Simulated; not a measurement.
**ScAl3: single-point calculation**

- system: ScAl3 (I4/mmm, 4 atoms in the cell)
- method: DFT LDA, scalar-relativistic, plane waves, PAW, no spin polarisation

The structure derives from a Materials Project entry.

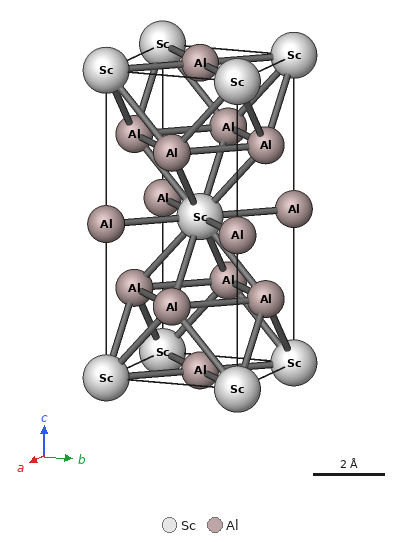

The input geometry (ball-and-stick view of the cell 2 times as large as that of the calculation, set on its symmetry axes, seen slightly off an axis).

The input:
```yaml
crystal:
  lattice:
    - [-2.012795, 2.012795, 4.423196]
    - [2.012795, -2.012795, 4.423196]
    - [2.012795, 2.012795, -4.423196]
  atoms:
    - { symbol: Sc, position: [0.0, 0.0, 0.0] }
    - { symbol: Al, position: [0.75, 0.25, 0.5] }
    - { symbol: Al, position: [0.25, 0.75, 0.5] }
    - { symbol: Al, position: [0.5, 0.5, 0.0] }
basis:
  ecutwfc: 420
kpoints:
  mp_grid: { grid: [6, 6, 6] }
hamiltonian:
  xc: lda
scf:
  occupations: { method: gaussian, width: 0.1 }
output:
  forces: true
  stress: true
  eigenvalues: true
```

Command:
```bash
dft run input.yaml --threads 1 --pin off --max-ram 3072MiB --backend cpu --events-out ev --progress --plain --runs-dir out
```

The program's output:
```
Engine: dft, x86_64-unknown-linux-gnu
Pseudopotentials: kind: paw
Pseudopotential: Sc, paw, valence charge 11, recommended cutoff 420 eV (normal), Sc.paw
Pseudopotential: Al, paw, valence charge 3, recommended cutoff 420 eV (normal), Al.paw
Functional definition: SPW92
  exchange = slater_x
  correlation = pw_c
Crystal: 4 atoms, lattice volume = 71.680 Å³
Basis set: ecut = 420 eV, 1387 PW (Γ)
Bands: 14, of which v1, the nominal top of the filled ones, is band 10 counted from 1 (9 counted from 0)
Symmetry: 16 space group operations
Space group: I4/mmm (ITA 139), of the structure as read, at distance tolerance 4.2e-5 Å
k-points: 30 of 216
Non-local potential: Sc, projectors of the file, l = 0: 3, l = 1: 2, l = 2: 3, l = 3: 1
Non-local potential: Al, projectors of the file, l = 0: 2, l = 1: 2, l = 2: 1
PAW form: soft (Blöchl's): semilocal exchange-correlation on the pseudo side does not see the compensation charge
PAW frozen core: Sc, regenerated for the run's functional, and the local potential with it (the file was generated under x = pbe(κ = 0.804, μ = 0.2195149727645171), c = pbe(β = 0.06672455060314922))
PAW frozen core: Al, regenerated for the run's functional, and the local potential with it (the file was generated under x = pbe(κ = 0.804, μ = 0.2195149727645171), c = pbe(β = 0.06672455060314922))
PAW one-centre angular grid: Sc, 590 points (default); XC on 64 Gauss nodes
PAW one-centre angular grid: Al, 110 points (default); XC on 64 Gauss nodes
Initial density: superposition of atomic densities (neutral atoms: chi_scale 0, normalization atom), corrected by the library's trained network
Initial wavefunctions: pseudopotential atomic-orbital guess
Functional: x = slater, c = lda
SCF iter   1: F=—  HF=-3629.184863 eV  |F-HF|=—  |Δ(HF+E_count)|=         —  Δρ=4.51e-3  dr2=1.64e-2  ethr=1.77e-3  ⟨swp⟩=5.5  Hψ=2508  notcnv=0
preconditioner: auto → Kerker (q_TF=auto, 2.205 Å⁻¹)  [metal: Δε(μ)=0.056 eV  Ē_g=5.249 eV  σ=0.100 eV  W_gap=0.30  n_scr=10 (ndim 8)  ℏωp=15.2 eV  f_vac=0.000  D(μ)=1.79/eV (n_scr^D=10)]
SCF iter   2: F=—  HF=-3629.181183 eV  |F-HF|=—  |Δ(HF+E_count)|=   3.68e-3  Δρ=2.22e-3  dr2=4.11e-3  ethr=8.20e-5  ⟨swp⟩=1.9  Hψ=708  notcnv=0
SCF iter   3: F=—  HF=-3629.180228 eV  |F-HF|=—  |Δ(HF+E_count)|=   9.55e-4  Δρ=9.03e-4  dr2=7.42e-4  ethr=2.05e-5  ⟨swp⟩=1.1  Hψ=434  notcnv=0
SCF iter   4: F=—  HF=-3629.179985 eV  |F-HF|=—  |Δ(HF+E_count)|=   2.43e-4  Δρ=1.19e-4  dr2=9.78e-6  ethr=3.71e-6  ⟨swp⟩=2.3  Hψ=577  notcnv=0
SCF iter   5: F=—  HF=-3629.179981 eV  |F-HF|=—  |Δ(HF+E_count)|=   4.63e-6  Δρ=2.97e-5  dr2=7.63e-7  ethr=4.89e-8  ⟨swp⟩=2.3  Hψ=619  notcnv=0
SCF iter   6: F=-3629.179980 eV  HF=-3629.179980 eV  |F-HF|=2.64e-8  |Δ(HF+E_count)|=   1.47e-7  Δρ=5.90e-6  dr2=3.37e-8  ethr=5.00e-10  ⟨swp⟩=5.6  Hψ=1883  notcnv=0
SCF 1 converged in 6 iterations: F = -3629.179980 eV  dr2 = 3.37e-8
  greatest PAW one-centre occupation: 0.998 electrons in one spin orbital (limit 2), on the Sc atom at site 0 (counted from 0), in its partial waves of l = 0
SCF converged after 6 iterations
Free energy (F): -3629.179980 eV
Harris-Foulkes:  -3629.179980 eV  (|F-HF|=2.64e-8)
Internal energy: -3629.170815 eV  (E = F + TS)
E sigma→0 (E₀):  -3629.175398 eV
Entropy (-TS):   -0.009165 eV (-2.291 meV/atom)
Fermi energy:    8.067342 eV
--- Per-component energies (eV) ---
  E_band       = -138.547072
  E_kinetic    = 329.903173
  E_local      = -1028.020002  (includes V_loc(G=0)·N_el)
  E_nonlocal   = 119.889473
  E_hartree    = 393.083173
  E_xc         = -221.328632
  E_vxc        = -216.732423  (∫ρ·V_xc dr)
  E_paw        = -2240.185109  (= ΣΔE_a)
  E_vpaw       = -129.747064  (= ΣTr[D̂ρ^β])
  E_aug_tail   = -0.000002  (compensation charges beyond the density's cutoff)
  E_ewald      = -982.984963
  E_core_change = 0.472072  (= ΣΔE_core)
  E_smearing   = -0.009165  (= −TS)
  E_closure    = 0.000000  (closes the sum)
  Σ components = -3629.179980   (vs F -3629.179980, Δ=0.00e0)
--- Forces (eV/Å), atoms counted from 1 ---
  atom   1  Sc     0.00000000    -0.00000000     0.00000000
  atom   2  Al     0.00000000     0.00000000     0.00000000
  atom   3  Al    -0.00000000     0.00000000    -0.00000000
  atom   4  Al     0.00000000     0.00000000    -0.00000000
  max |Σ_I F_I| component: 6.94e-18 eV/Å
--- Stress (GPa, compression-positive) ---
       -4.169524      -0.000000       0.000000
       -0.000000      -4.169524      -0.000000
        0.000000      -0.000000      -5.934347
  P = ⅓ Tr σ = -4.7578 GPa (-47.578 kbar)
--- Band table (eV; the first three rows and the last of 30) ---
  k-point 0: bands = ["-40.2809", "-19.2625", "-19.2344", "-19.2344", "-1.2240", "5.5511", "5.9357", "7.1334", "7.1334", "7.2460", "9.4591", "9.7336", "9.7336", "9.8033"]
  k-point 1: bands = ["-40.2801", "-19.2613", "-19.2431", "-19.2418", "-0.7025", "5.5862", "5.6935", "5.9102", "6.6440", "7.1576", "7.5946", "10.5745", "10.5936", "10.6191"]
  k-point 2: bands = ["-40.2785", "-19.2589", "-19.2587", "-19.2566", "0.7768", "4.3272", "5.0198", "5.0493", "5.9932", "6.9380", "7.3888", "9.4683", "10.8922", "11.0695"]
  k-point 29: bands = ["-40.2808", "-19.2679", "-19.2349", "-19.2349", "0.2930", "1.1639", "6.3514", "7.1961", "7.1961", "8.3314", "9.5582", "9.5582", "9.9724", "11.6525"]
```

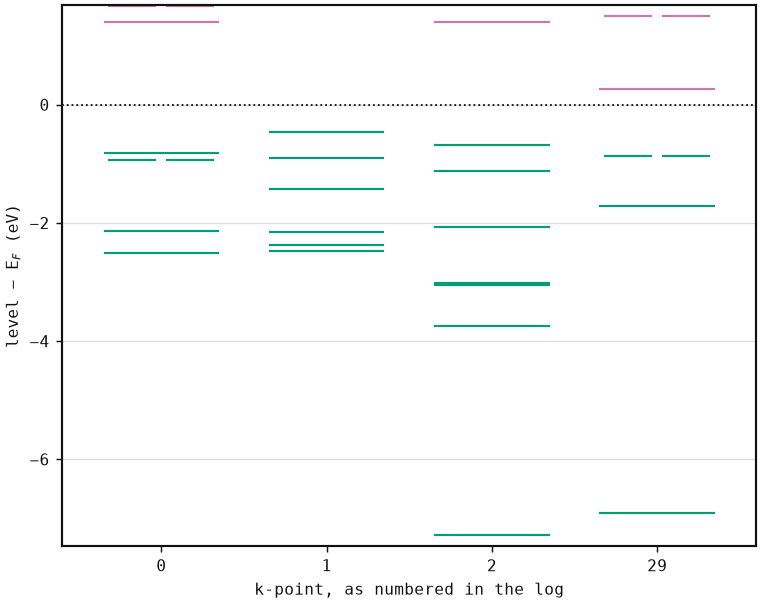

Kohn–Sham levels near the Fermi level (dotted) at the few k-points that the log prints; levels within 0.02 eV of each other stand side by side. The system is metallic on the full mesh.

Results in brief:

| quantity | value |
| --- | --- |
| outcome | converged |
| space group (tolerance 0.01 Å) | I4/mmm (139) |
| electrons treated | 20 |
| free energy | −3629.1800 eV |
| Fermi energy | 8.067 eV |
| gap on the k-point mesh | none (metallic) |
| pressure | −4.76 GPa |
| largest force (length of the vector) | under 0.001 eV/Å |
| hardware | 1 thread of Intel Xeon @ 2.50GHz (Skylake/Cascade Lake), 189 GiB of memory available, shared host |
| wall time | 5.1 s |
| peak memory | 0.35 GiB |
